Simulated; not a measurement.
**Single-point calculation, with input and output: KBr**

KBr (P4/mmm, 2 atoms in the cell), computed with DFT, PBE, plane waves, PAW, no spin polarisation.

The structure derives from a Materials Project entry.

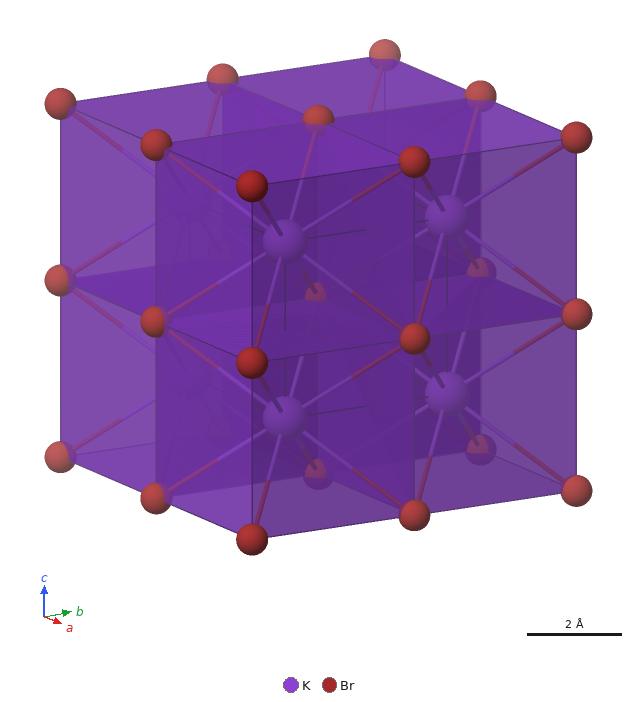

Figure 1. The input geometry (polyhedral view of the cell of the calculation, seen at an oblique angle; polyhedra are completed across the faces of the cell).

Input
```yaml
crystal:
  lattice:
    - [4.043499, 0.0, 0.0]
    - [0.0, 4.043499, 0.0]
    - [0.0, 0.0, 3.92219403]
  atoms:
    - { symbol: K, position: [0.0, 0.0, 0.0] }
    - { symbol: Br, position: [0.5, 0.5, 0.5] }
basis:
  ecutwfc: 420
kpoints:
  mp_grid: { grid: [3, 3, 3] }
hamiltonian:
  xc: pbe
scf:
  occupations: { method: gaussian, width: 0.05 }
  n_extra_bands: 16
output:
  forces: true
  eigenvalues: true
  stress: true
```

Hardware: 1 thread of an x86-64 CPU, shared host.

Launch command:
```bash
dft run input.yaml --threads 1 --pin off --max-ram 1228MiB --backend cpu --events-out ev --progress --plain --runs-dir out
```

Log
```
scf.n_extra_bands = 16 over 8 filled bands (N_el = 16.0): the run solves 24 bands
Engine: dft, x86_64-unknown-linux-gnu
Pseudopotentials: kind: paw
Pseudopotential: K, paw, valence charge 9, recommended cutoff 420 eV (normal), K.paw
Pseudopotential: Br, paw, valence charge 7, recommended cutoff 420 eV (normal), Br.paw
Functional definition: PBE
  parameter kappa = 0.804
  parameter beta = 0.06672455060314922
  exchange = pbe_x(kappa = kappa, mu = beta*pi^2/3)
  correlation = pbe_c(beta = beta)
Crystal: 2 atoms, lattice volume = 64.127 Å³
Basis set: ecut = 420 eV, 1261 PW (Γ), exchange–correlation on 60×60×54 points (8 copies of the dense FFT grid, shifted against one another)
Bands: 24, of which v1, the nominal top of the filled ones, is band 8 counted from 1 (7 counted from 0)
Symmetry: 16 space group operations
Space group: P4/mmm (ITA 123), of the structure as read, at distance tolerance 4.0e-5 Å
k-points: 6 of 27
Non-local potential: K, projectors of the file, l = 0: 3, l = 1: 2, l = 2: 2
Non-local potential: Br, projectors of the file, l = 0: 2, l = 1: 2, l = 2: 2
PAW form: soft (Blöchl's): semilocal exchange-correlation on the pseudo side does not see the compensation charge
PAW one-centre angular grid: K, 110 points (default); XC on 64 Gauss nodes
PAW one-centre angular grid: Br, 110 points (default); XC on 64 Gauss nodes
Initial density: superposition of atomic densities (neutral atoms: chi_scale 0, normalization atom), corrected by the library's trained network
Initial wavefunctions: pseudopotential atomic-orbital guess
Functional: x = pbe(κ = 0.804, μ = 0.2195149727645171), c = pbe(β = 0.06672455060314922)
SCF iter   1: F=—  HF=-4324.320398 eV  |F-HF|=—  |Δ(HF+E_count)|=         —  Δρ=3.64e-4  dr2=1.21e-4  ethr=1.77e-3  ⟨swp⟩=6.3  Hψ=796  notcnv=0  defer=27
preconditioner: auto → none  [insulator: Δε(μ)=3.936 eV  Ē_g=19.936 eV  σ=0.050 eV  W_gap=1.00  n_scr=6 (ndim 8)  ℏωp=17.3 eV  f_vac=0.007  D(μ)=0.00/eV (n_scr^D=0)  ε∞_Penn≈1.8]
SCF iter   2: F=—  HF=-4324.320551 eV  |F-HF|=—  |Δ(HF+E_count)|=   1.54e-4  Δρ=2.61e-4  dr2=6.34e-5  ethr=7.59e-7  ⟨swp⟩=2.7  Hψ=254  notcnv=0  defer=45
SCF iter   3: F=—  HF=-4324.320537 eV  |F-HF|=—  |Δ(HF+E_count)|=   1.37e-5  Δρ=1.30e-4  dr2=1.05e-5  ethr=3.96e-7  ⟨swp⟩=2.2  Hψ=109  notcnv=0  defer=45
SCF iter   4: F=—  HF=-4324.320562 eV  |F-HF|=—  |Δ(HF+E_count)|=   2.49e-5  Δρ=7.34e-5  dr2=6.11e-6  ethr=6.57e-8  ⟨swp⟩=2.0  Hψ=128  notcnv=0  defer=45
SCF iter   5: F=—  HF=-4324.320561 eV  |F-HF|=—  |Δ(HF+E_count)|=   1.12e-6  Δρ=4.71e-5  dr2=2.57e-6  ethr=3.82e-8  ⟨swp⟩=1.0  Hψ=86  notcnv=0  defer=45
SCF iter   6: F=—  HF=-4324.320560 eV  |F-HF|=—  |Δ(HF+E_count)|=   7.19e-7  Δρ=2.26e-5  dr2=5.91e-7  ethr=1.60e-8  ⟨swp⟩=1.2  Hψ=89  notcnv=0  defer=45
SCF iter   7: F=—  HF=-4324.320560 eV  |F-HF|=—  |Δ(HF+E_count)|=   1.66e-7  Δρ=1.01e-5  dr2=1.17e-7  ethr=3.69e-9  ⟨swp⟩=2.0  Hψ=120  notcnv=0  defer=45
SCF iter   8: F=-4324.320560 eV  HF=-4324.320560 eV  |F-HF|=1.45e-8  |Δ(HF+E_count)|=   3.72e-8  Δρ=3.99e-6  dr2=1.82e-8  ethr=6.25e-10  ⟨swp⟩=10.5  Hψ=875  notcnv=0
SCF 1 converged in 8 iterations: F = -4324.320560 eV  dr2 = 1.82e-8
  greatest PAW one-centre occupation: 0.987 electrons in one spin orbital (limit 2), on the K atom at site 0 (counted from 0), in its partial waves of l = 0
```

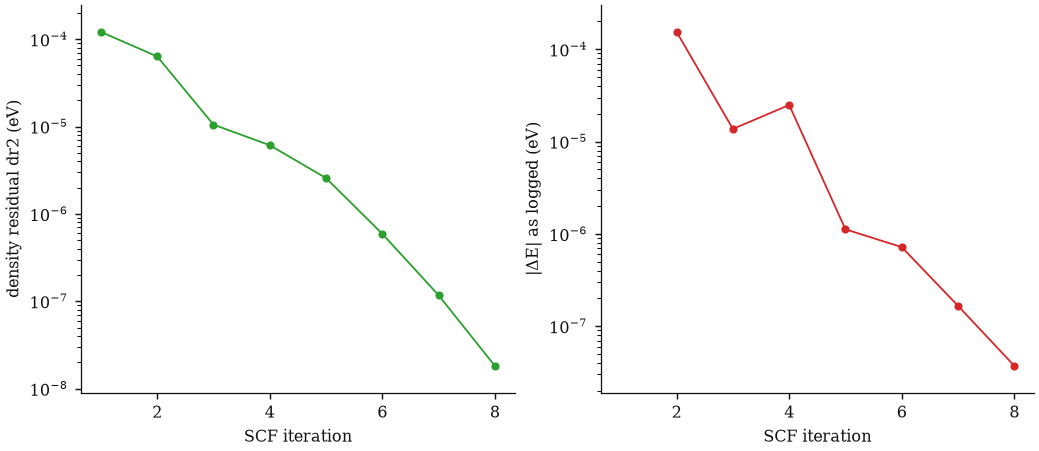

Figure 2. Convergence of the self-consistent field: density residual dr2 and size of the energy change against the SCF iteration. The residual falls at every step.

```
SCF converged after 8 iterations
Free energy (F): -4324.320560 eV
Harris-Foulkes:  -4324.320560 eV  (|F-HF|=1.45e-8)
Internal energy: -4324.320560 eV  (E = F + TS)
E sigma→0 (E₀):  -4324.320560 eV
Fermi energy:    4.532924 eV
--- Per-component energies (eV) ---
  E_band       = -120.000327
  E_kinetic    = 388.362855
  E_local      = -761.448168  (includes V_loc(G=0)·N_el)
  E_nonlocal   = 82.820103
  E_hartree    = 240.141015
  E_xc         = -400.639998
  E_vxc        = -269.692530  (∫ρ·V_xc dr)
  E_paw        = -3028.353718  (= ΣΔE_a)
  E_vpaw       = -40.322939  (= ΣTr[D̂ρ^β])
  E_aug_tail   = -0.000003  (compensation charges beyond the density's cutoff)
  E_ewald      = -845.202647
  E_smearing   = -0.000000  (= −TS)
  E_closure    = -0.000000  (closes the sum)
  Σ components = -4324.320560   (vs F -4324.320560, Δ=0.00e0)
--- Forces (eV/Å), atoms counted from 1 ---
  atom   1  K     -0.00000000    -0.00000000     0.00000000
  atom   2  Br    -0.00000000     0.00000000     0.00000000
  max |Σ_I F_I| component: 5.92e-30 eV/Å
--- Stress (GPa, compression-positive) ---
        0.270696       0.000000       0.000000
        0.000000       0.270696       0.000000
        0.000000       0.000000       1.487047
  P = ⅓ Tr σ = 0.6761 GPa (6.761 kbar)
--- Band table (eV; the first three rows and the last of 6) ---
  k-point 0: bands = ["-26.0958", "-10.2665", "-9.5200", "-9.5200", "-9.5124", "2.2337", "2.2337", "2.4245", "6.4992", "8.2980", "8.4359", "12.0749", "12.2717", "12.2717", "14.7302", "15.0180", "16.9793", "16.9793", "17.3561", "18.7038", "18.7968", "18.7968", "19.3048", "19.3048"]
  k-point 1: bands = ["-26.0849", "-10.3961", "-9.5007", "-9.5007", "-9.3704", "0.8920", "2.2684", "2.2684", "8.3115", "9.1634", "10.2226", "12.0379", "12.0379", "12.4203", "12.4898", "14.0428", "14.0428", "14.4540", "17.1883", "17.3533", "20.7240", "21.0529", "21.0529", "21.1412"]
  k-point 2: bands = ["-26.0881", "-10.4181", "-9.5046", "-9.4983", "-9.3444", "0.8678", "2.2370", "2.4387", "8.3242", "9.1937", "9.9831", "12.0893", "12.2032", "12.3659", "12.6113", "14.0500", "14.2020", "14.4031", "16.8901", "17.5991", "20.8002", "21.0733", "21.1922", "21.2803"]
  k-point 5: bands = ["-26.0707", "-10.0600", "-9.6234", "-9.6000", "-9.5155", "1.3326", "1.3428", "1.3596", "9.4552", "9.9877", "10.0190", "10.8536", "11.7197", "11.8545", "14.0542", "14.2117", "16.1904", "16.2662", "16.4702", "19.0577", "20.8742", "21.3324", "21.3739", "22.1493"]
```

Summary

| quantity | value |
| --- | --- |
| outcome | converged |
| space group (tolerance 0.01 Å) | P4/mmm (123) |
| electrons treated | 16 |
| free energy | −4324.3206 eV |
| Fermi energy | 4.533 eV |
| gap on the k-point mesh | 3.93 eV |
| pressure | 0.68 GPa |
| largest force (length of the vector) | under 0.001 eV/Å |
| peak memory | 0.36 GiB |

Remarks

Settings chosen away from the usual ones: kpoints.mp_grid.grid set to [3, 3, 3] (from [6, 6, 6]); scf.n_extra_bands set to 16. These settings are looser than, or depart from, a standard set-up, so the numbers are not reference values for this system.

The run behind this (2 atoms in its input) took 0.42 s on one thread (processor not recorded). The program was a development build.
